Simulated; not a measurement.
# SiH₃O (doublet): correlated methods under varied settings at distance O1–H3 along a hydrogen transfer = 1.354 Å

What do other methods and options give for SiH₃O (doublet) at this geometry, and how long do they take?

Computed with an electronic-structure code, Gaussian basis. Level: the settings change from run to run.

8 further runs of the same task are left out: 1 for a mislabelled method, 7 that didn't finish.

**1. The system**

The geometry derives from fragments relaxed apart (PBE0/def2-TZVP) and kept rigid, so it is no stationary point. A hydrogen atom is moved between rigid fragments.

5 atoms, charge 0, spin multiplicity 2.

Atoms are counted from 1 here; the program's logs count them from 0.

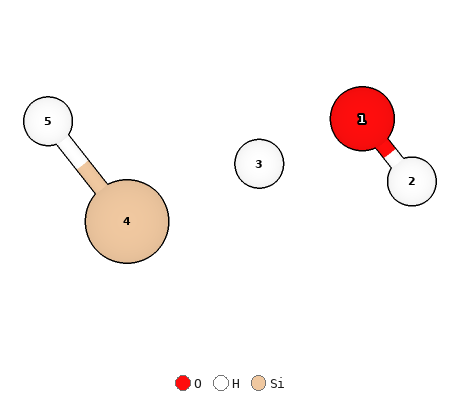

The structure; oxygen red, hydrogen white, silicon light orange; atoms are numbered from 1 in the order of the file.

**2. CCSDT(Q)/B/6-31G**

File in.yaml:

```yaml
crystal:
  periodic: [false, false, false]
  atoms:
    - {symbol: O, position_ang: [-1.940443, 0.011831, 0.000000]}
    - {symbol: H, position_ang: [-2.189752, 0.938406, 0.000000]}
    - {symbol: H, position_ang: [-0.586443, 0.011831, 0.000000]}
    - {symbol: Si, position_ang: [1.149557, 0.011831, 0.000000]}
    - {symbol: H, position_ang: [1.545992, -1.467683, 0.000000]}
basis:
  gaussian: {orbitals: 6-31G}
magnetization: {spin_polarized: true, initial_magnetization: 1}
hamiltonian: {xc: {name: r2SCAN}}
correlation: {method: ccsdt_q_b, electrons: outside_noble_gas, diis_vectors: 4}
```

Started as:

```bash
$ dft run in.yaml --threads 1 --pin off --events-out ev --progress --plain --max-ram 2393MiB
```

The log of the run:

```text
Functional definition: r2SCAN
  name "r2SCAN"
  cite "Furness, Kaplan, Ning, Perdew & Sun, J. Phys. Chem. Lett. 11, 8208 (2020) doi:10.1021/acs.jpclett.0c02405"
  cite "Furness, Kaplan, Ning, Perdew & Sun, J. Phys. Chem. Lett. 11, 9248 (2020) doi:10.1021/acs.jpclett.0c03077"
  parent r2scan
  parameter k0 = 0.174
  parameter k1 = 0.065
  parameter a1 = 4.9479
  exchange = r2scan_x(k0 = k0, k1 = k1, a1 = a1)
  correlation = r2scan_c
547 factors; integrals over basis functions are off by at most 1.1e-7 eV
mean field evaluation 1: about -9958.5779 eV, gradient 4.0e1 eV
mean field evaluation 2: about -9958.5685 eV, gradient 4.0e1 eV
mean field evaluation 4: about -9963.1946 eV, gradient 1.5e1 eV
mean field evaluation 8: about -9965.6017 eV, gradient 1.0e0 eV
mean field evaluation 16: about -9965.6043 eV, gradient 1.0e-3 eV
mean field evaluation 32: about -9965.2054 eV, gradient 7.0e-1 eV
mean field evaluation 64: about -9965.2323 eV, gradient 1.9e-2 eV
mean field evaluation 96: about -9965.6036 eV, gradient 7.1e-2 eV
mean field evaluation 128: about -9965.2323 eV, gradient 1.7e-2 eV
mean field evaluation 160: about -9965.5879 eV, gradient 2.9e-1 eV
mean field -9965.60426932 eV, -366.2292019685 hartree, gradient 2.7e-6 eV, S^2 0.758494; 11 other end points of the search recorded, 0 dependent functions left out
6 core orbitals not correlated: weight in the atoms' cores, before any rotation towards them, 1.000 or more for the frozen orbitals, at most 0.000 for the correlated occupied ones
reference -9939.89082984 eV, -365.2842504965 hartree; 7, 6 occupied and 15, 16 virtual orbitals, 547 factors
second order -5.23643425 eV of doubles, -0.39788070 eV of singles
cycle   1  -5.29289285 eV  change    3.4e-1 eV  update   1.4e-1
cycle   2  -5.65902101 eV  change   -3.7e-1 eV  update   1.4e-1
cycle   3  -5.87409414 eV  change   -2.2e-1 eV  update   2.9e-2
cycle   4  -5.94598949 eV  change   -7.2e-2 eV  update   2.3e-2
cycle   5  -5.94732139 eV  change   -1.3e-3 eV  update   7.9e-3
cycle   6  -5.95518981 eV  change   -7.9e-3 eV  update   4.2e-3
cycle   7  -5.95001036 eV  change    5.2e-3 eV  update   2.4e-3
cycle   8  -5.94938419 eV  change    6.3e-4 eV  update   1.4e-3
cycle   9  -5.94891020 eV  change    4.7e-4 eV  update   8.7e-4
cycle  10  -5.94959699 eV  change   -6.9e-4 eV  update   6.4e-4
cycle  11  -5.94911345 eV  change    4.8e-4 eV  update   5.3e-4
cycle  12  -5.94909939 eV  change    1.4e-5 eV  update   3.3e-4
cycle  13  -5.94923263 eV  change   -1.3e-4 eV  update   2.1e-4
cycle  14  -5.94917772 eV  change    5.5e-5 eV  update   1.3e-4
cycle  15  -5.94916340 eV  change    1.4e-5 eV  update   9.8e-5
cycle  16  -5.94922349 eV  change   -6.0e-5 eV  update   7.0e-5
cycle  17  -5.94914946 eV  change    7.4e-5 eV  update   4.9e-5
cycle  18  -5.94915621 eV  change   -6.7e-6 eV  update   4.0e-5
cycle  19  -5.94916097 eV  change   -4.8e-6 eV  update   2.8e-5
cycle  20  -5.94914625 eV  change    1.5e-5 eV  update   1.9e-5
cycle  21  -5.94913846 eV  change    7.8e-6 eV  update   1.4e-5
cycle  22  -5.94914265 eV  change   -4.2e-6 eV  update   1.0e-5
cycle  23  -5.94913549 eV  change    7.2e-6 eV  update   7.6e-6
cycle  24  -5.94914144 eV  change   -6.0e-6 eV  update   6.3e-6
cycle  25  -5.94914228 eV  change   -8.4e-7 eV  update   4.8e-6
cycle  26  -5.94914267 eV  change   -3.9e-7 eV  update   3.0e-6
cycle  27  -5.94914231 eV  change    3.5e-7 eV  update   2.2e-6
cycle  28  -5.94914357 eV  change   -1.3e-6 eV  update   1.6e-6
cycle  29  -5.94914296 eV  change    6.2e-7 eV  update   1.2e-6
perturbative correction -0.02577022 eV, -0.0009470380 hartree
Total energy: -9945.86574301 eV, -365.5038245057 hartree
```

Run time: 10 s. Hardware: 1 thread of Intel Xeon 6975P-C, shared host.

From the report: ⟨S²⟩ of the determinant 0.758 (pure doublet: 0.75); correlation -5.9749 eV; T1 0.026; largest double amplitude 0.07. The orbitals are Kohn-Sham ones, so correlation energy and T1 don't compare with those on Hartree-Fock orbitals.

**3. CCSD on ROHF/cc-pVDZ**

in.yaml: that of step 2 with these lines changed.

```diff
@@ -9,5 +9,6 @@
 basis:
-  gaussian: {orbitals: 6-31G}
-magnetization: {spin_polarized: true, initial_magnetization: 1}
-hamiltonian: {xc: {name: r2SCAN}}
-correlation: {method: ccsdt_q_b, electrons: outside_noble_gas, diis_vectors: 4}
+  gaussian: {orbitals: cc-pVDZ}
+magnetization: {spin_polarized: false, initial_magnetization: 1}
+correlation: {method: ccsd, electrons: outside_noble_gas}
+accuracy: high
+output: {forces: true}
```

Launched as before.

The log of the run:

```text
Functional definition: HF
  name "HF"
  cite "Fock, Z. Phys. 61, 126 (1930) doi:10.1007/BF01340294"
  parent pbe
  exchange = exact_x
  correlation = 0
954 factors; integrals over basis functions are off by at most 3.7e-9 eV
mean field evaluation 1: about -9937.8033 eV, gradient 3.9e1 eV
mean field evaluation 2: about -9937.8207 eV, gradient 3.9e1 eV
mean field evaluation 4: about -9941.9736 eV, gradient 3.8e0 eV
mean field evaluation 8: about -9942.1240 eV, gradient 6.7e-1 eV
mean field evaluation 16: about -9942.1659 eV, gradient 4.1e-1 eV
mean field evaluation 32: about -9942.1240 eV, gradient 6.7e-1 eV
mean field evaluation 64: about -9937.6929 eV, gradient 2.8e1 eV
mean field evaluation 96: about -9941.1628 eV, gradient 1.0e0 eV
mean field evaluation 128: about -9941.7801 eV, gradient 1.2e0 eV
mean field evaluation 160: about -9942.1294 eV, gradient 4.9e-1 eV
mean field evaluation 192: about -9937.8137 eV, gradient 5.2e-3 eV
mean field evaluation 224: about -9924.8207 eV, gradient 3.9e1 eV
mean field evaluation 256: about -9941.5513 eV, gradient 6.6e-3 eV
mean field evaluation 288: about -9941.1681 eV, gradient 3.6e-4 eV
mean field evaluation 320: about -9937.0477 eV, gradient 1.5e0 eV
mean field evaluation 352: about -9941.1681 eV, gradient 2.4e-3 eV
mean field evaluation 384: about -9941.5513 eV, gradient 2.8e-4 eV
mean field evaluation 416: about -9934.8366 eV, gradient 1.5e-1 eV
mean field evaluation 448: about -9941.6848 eV, gradient 8.8e0 eV
mean field evaluation 480: about -9942.1483 eV, gradient 3.3e-1 eV
mean field evaluation 512: about -9941.1681 eV, gradient 9.6e-9 eV
mean field evaluation 544: about -9942.1629 eV, gradient 3.0e-1 eV
mean field evaluation 576: about -9930.4671 eV, gradient 8.3e0 eV
mean field evaluation 608: about -9936.2002 eV, gradient 1.1e-1 eV
mean field evaluation 640: about -9938.2568 eV, gradient 6.3e0 eV
mean field -9942.16899208 eV, -365.3679714146 hartree, gradient 1.3e-8 eV, S^2 0.750000; 16 other end points of the search recorded, 0 dependent functions left out
mean field evaluation 672: about -9942.6686 eV, gradient 4.5e-1 eV
mean field evaluation 704: about -9942.5459 eV, gradient 1.6e0 eV
mean field evaluation 736: about -9940.4818 eV, gradient 7.0e0 eV
determinant -9942.16899208 eV, -365.3679714146 hartree, with singles and doubles -9951.04135267 eV, -365.6940246525 hartree
determinant -9941.55128329 eV, -365.3452710355 hartree, with singles and doubles -9950.61724258 eV, -365.6784388942 hartree
determinant -9941.16811855 eV, -365.3311899910 hartree, with singles and doubles -9949.15281575 eV, -365.6246222009 hartree
determinant -9938.83547872 eV, -365.2454670585 hartree, with singles and doubles -9947.97475647 eV, -365.5813293209 hartree
determinant -9937.81368982 eV, -365.2079170087 hartree, with singles and doubles -9947.02456278 eV, -365.5464103466 hartree
determinant -9942.16899208 eV, -365.3679714146 hartree, with singles and doubles -9951.04655204 eV, -365.6942157258 hartree
determinant -9941.55128329 eV, -365.3452710355 hartree, with singles and doubles -9950.62037844 eV, -365.6785541351 hartree
6 core orbitals not correlated: weight in the atoms' cores, before any rotation towards them, 1.000 or more for the frozen orbitals, at most 0.000 for the correlated occupied ones
reference -9942.16899208 eV, -365.3679714146 hartree; 7, 6 occupied and 34, 35 virtual orbitals, 954 factors
second order -7.66470776 eV of doubles, -0.19898548 eV of singles
cycle   1  -8.87755737 eV  change    2.6e-6 eV  update   2.5e-6
cycle   2  -8.87755618 eV  change    1.2e-6 eV  update   1.7e-6
cycle   3  -8.87755489 eV  change    1.3e-6 eV  update   1.1e-6
cycle   4  -8.87755505 eV  change   -1.6e-7 eV  update   5.0e-7
cycle   5  -8.87755535 eV  change   -3.0e-7 eV  update   3.0e-7
cycle   6  -8.87755532 eV  change    3.0e-8 eV  update   1.7e-7
cycle   7  -8.87755540 eV  change   -7.9e-8 eV  update   9.2e-8
cycle   8  -8.87755547 eV  change   -7.5e-8 eV  update   4.6e-8
cycle   9  -8.87755551 eV  change   -3.3e-8 eV  update   1.0e-7
cycle  10  -8.87755548 eV  change    2.3e-8 eV  update   3.8e-8
cycle  11  -8.87755549 eV  change   -1.0e-9 eV  update   1.6e-8
cycle  12  -8.87755549 eV  change   -3.5e-9 eV  update   9.4e-9
cycle  13  -8.87755549 eV  change   -2.5e-9 eV  update   4.6e-9
cycle  14  -8.87755549 eV  change   -2.9e-9 eV  update   2.2e-9
cycle  15  -8.87755550 eV  change   -1.4e-9 eV  update   1.2e-9
cycle  16  -8.87755550 eV  change  -6.3e-10 eV  update  6.6e-10
the calculation of the forces begins
Total energy: -9951.04654757 eV, -365.6942155617 hartree
Atom 0 at    -1.940443     0.011831     0.000000 Å, force     2.367209    -1.210508     0.000000 eV/Å
Atom 1 at    -2.189752     0.938406     0.000000 Å, force     0.325168     0.823429     0.000000 eV/Å
Atom 2 at    -0.586443     0.011831     0.000000 Å, force    -2.994722     0.147277    -0.000000 eV/Å
Atom 3 at     1.149557     0.011831     0.000000 Å, force     0.582843     0.287271     0.000000 eV/Å
Atom 4 at     1.545992    -1.467683     0.000000 Å, force    -0.280497    -0.047470     0.000000 eV/Å
Dipole moment:     0.414040     0.234222    -0.000000 e Å
```

Run time: 11 s. Hardware: 1 thread of Intel Xeon 6975P-C, shared host.

From the report: correlation -8.8776 eV; T1 0.049; largest double amplitude 0.06.

**4. NEVPT2(3,2)/cc-pVDZ**

in.yaml: that of step 3 with these lines changed.

```diff
@@ -11,4 +11,3 @@
 magnetization: {spin_polarized: false, initial_magnetization: 1}
-correlation: {method: ccsd, electrons: outside_noble_gas}
-accuracy: high
+correlation: {method: sc_nevpt2, electrons: outside_noble_gas, active_space: {window: {electrons: 3, orbitals: 2}, states: [{multiplicity: 2, weights: [1, 1]}], root: 0}}
 output: {forces: true}
```

The command is unchanged.

The log of the run:

```text
Functional definition: HF
  name "HF"
  cite "Fock, Z. Phys. 61, 126 (1930) doi:10.1007/BF01340294"
  parent pbe
  exchange = exact_x
  correlation = 0
846 factors; integrals over basis functions are off by at most 2.1e-7 eV
mean field evaluation 1: about -9937.8009 eV, gradient 3.9e1 eV
mean field evaluation 2: about -9937.8210 eV, gradient 3.9e1 eV
mean field evaluation 4: about -9941.9728 eV, gradient 3.8e0 eV
mean field evaluation 8: about -9942.1241 eV, gradient 6.7e-1 eV
mean field evaluation 16: about -9942.1659 eV, gradient 4.1e-1 eV
mean field evaluation 32: about -9941.5513 eV, gradient 1.1e-2 eV
mean field evaluation 64: about -9942.1512 eV, gradient 3.2e-1 eV
mean field evaluation 96: about -9938.1620 eV, gradient 2.4e0 eV
mean field evaluation 128: about -9942.1040 eV, gradient 1.3e0 eV
mean field evaluation 160: about -9941.1681 eV, gradient 6.6e-5 eV
mean field evaluation 192: about -9942.0694 eV, gradient 1.6e0 eV
mean field evaluation 224: about -9941.5513 eV, gradient 1.7e-6 eV
mean field -9942.16899203 eV, -365.3679714128 hartree, gradient 9.4e-6 eV, S^2 0.750000; 15 other end points of the search recorded, 0 dependent functions left out
reference -9942.16899203 eV, -365.3679714128 hartree; 13, 12 occupied and 34, 35 virtual orbitals, 846 factors
state -9942.05257729 eV, -365.3636932503 hartree
state -9941.08032806 eV, -365.3279637499 hartree
state -9942.05257729 eV, -365.3636932503 hartree; corrected -9949.58781565 eV, -365.6406081525 hartree
state -9941.08032806 eV, -365.3279637499 hartree; corrected -9947.95548784 eV, -365.5806212116 hartree
state -9942.05819671 eV, -365.3638997599 hartree
state -9938.79883095 eV, -365.2441202775 hartree
state -9942.05819671 eV, -365.3638997599 hartree; corrected -9950.19920186 eV, -365.6630761810 hartree
state -9938.79883095 eV, -365.2441202775 hartree; corrected -9947.32693008 eV, -365.5575221400 hartree
state -9942.05257729 eV, -365.3636932503 hartree; corrected -9949.58781565 eV, -365.6406081525 hartree
state -9941.08032806 eV, -365.3279637499 hartree; corrected -9947.95548784 eV, -365.5806212116 hartree
1 active orbitals were swapped for others, from the solution at -9940.42850909 eV, -365.3040098444 hartree to that at -9941.56644804 eV, -365.3458283298 hartree; typed "places" are swapped only where nearly empty or full, and so, without "given_window_search", are "orbital_numbers", "shells" and a window whose orbitals a file names under [Active]
the calculation of the forces begins
Total energy: -9949.58781565 eV, -365.6406081525 hartree
Atom 0 at    -1.940443     0.011831     0.000000 Å, force     2.617167    -1.253360     0.000000 eV/Å
Atom 1 at    -2.189752     0.938406     0.000000 Å, force     0.386964     0.854643    -0.000000 eV/Å
Atom 2 at    -0.586443     0.011831     0.000000 Å, force    -2.741085    -0.052171     0.000000 eV/Å
Atom 3 at     1.149557     0.011831     0.000000 Å, force     0.244793     0.449951    -0.000000 eV/Å
Atom 4 at     1.545992    -1.467683     0.000000 Å, force    -0.507838     0.000937     0.000000 eV/Å
Dipole moment:     0.451400     0.203103     0.000000 e Å
```

Run time: 3.2 s. Hardware: 1 thread of Intel Xeon 6975P-C, shared host.

From the report: 1 determinant; active occupations (of the averaged states) 1.50, 1.50.

**5. CASSCF(3,6)/cc-pVDZ**

in.yaml: that of step 4 with these lines changed.

```diff
@@ -11,3 +11,3 @@
 magnetization: {spin_polarized: false, initial_magnetization: 1}
-correlation: {method: sc_nevpt2, electrons: outside_noble_gas, active_space: {window: {electrons: 3, orbitals: 2}, states: [{multiplicity: 2, weights: [1, 1]}], root: 0}}
-output: {forces: true}
+correlation: {active_space: {window: {electrons: 3, orbitals: 6}}}
+accuracy: high
```

The command is unchanged.

The log of the run:

```text
Functional definition: HF
  name "HF"
  cite "Fock, Z. Phys. 61, 126 (1930) doi:10.1007/BF01340294"
  parent pbe
  exchange = exact_x
  correlation = 0
954 factors; integrals over basis functions are off by at most 3.7e-9 eV
mean field evaluation 1: about -9937.8033 eV, gradient 3.9e1 eV
mean field evaluation 2: about -9937.8207 eV, gradient 3.9e1 eV
mean field evaluation 4: about -9941.9736 eV, gradient 3.8e0 eV
mean field evaluation 8: about -9942.1240 eV, gradient 6.7e-1 eV
mean field evaluation 16: about -9942.1659 eV, gradient 4.1e-1 eV
mean field evaluation 32: about -9941.1028 eV, gradient 8.0e0 eV
mean field evaluation 64: about -9941.1681 eV, gradient 9.6e-9 eV
mean field evaluation 96: about -9942.1529 eV, gradient 5.0e-1 eV
mean field evaluation 128: about -9937.6929 eV, gradient 2.8e1 eV
mean field evaluation 160: about -9941.5551 eV, gradient 3.7e-1 eV
mean field evaluation 192: about -9930.9305 eV, gradient 1.2e1 eV
mean field evaluation 224: about -9942.1690 eV, gradient 4.9e-2 eV
mean field -9942.16899208 eV, -365.3679714146 hartree, gradient 1.3e-8 eV, S^2 0.750000; 15 other end points of the search recorded, 0 dependent functions left out
reference -9942.16899208 eV, -365.3679714146 hartree; 13, 12 occupied and 34, 35 virtual orbitals, 954 factors
state -9943.34881675 eV, -365.4113291717 hartree
Total energy: -9943.34881675 eV, -365.4113291717 hartree
```

Run time: 7.5 s. Hardware: 1 thread of Intel Xeon 6975P-C, shared host.

From the report: 90 determinants; active occupations 1.95, 1.00, 0.05, 0.00, 0.00, 0.00.

**6. All runs side by side**

Where basis and cores are those of an earlier UCCSDT(Q)/cc-pVDZ run (-9951.3281 eV), and the state is the same kind, the miss against it is given.

```
                                          level         correlated  functions  energy (eV)  from UCCSDT(Q) (meV)   time
          CCSDT(Q)/B/6-31G (on r2SCAN orbitals)  outside noble gas         28   -9945.8657                         10 s
                           CCSD on ROHF/cc-pVDZ  outside noble gas         47   -9951.0465                 281.5   11 s
NEVPT2(3,2)/cc-pVDZ (lowest root of an average)  outside noble gas         47   -9949.5878                        3.2 s
                            CASSCF(3,6)/cc-pVDZ                            47   -9943.3488                7979.3  7.5 s
```

**7. Outcome**

| quantity | value |
| --- | --- |
| runs | 4 |
| quickest | NEVPT2(3,2)/cc-pVDZ (lowest root of an average), 3.2 s |
| slowest | CCSD on ROHF/cc-pVDZ, 11 s |

Total energies in different bases, with other cores or another treatment of relativity can't be set against each other. CCSD on ROHF/cc-pVDZ took 3 times as long as NEVPT2(3,2)/cc-pVDZ (lowest root of an average); the jobs differ in more than the method. Hartree-Fock, CASSCF and CASCI lack dynamic correlation by design.
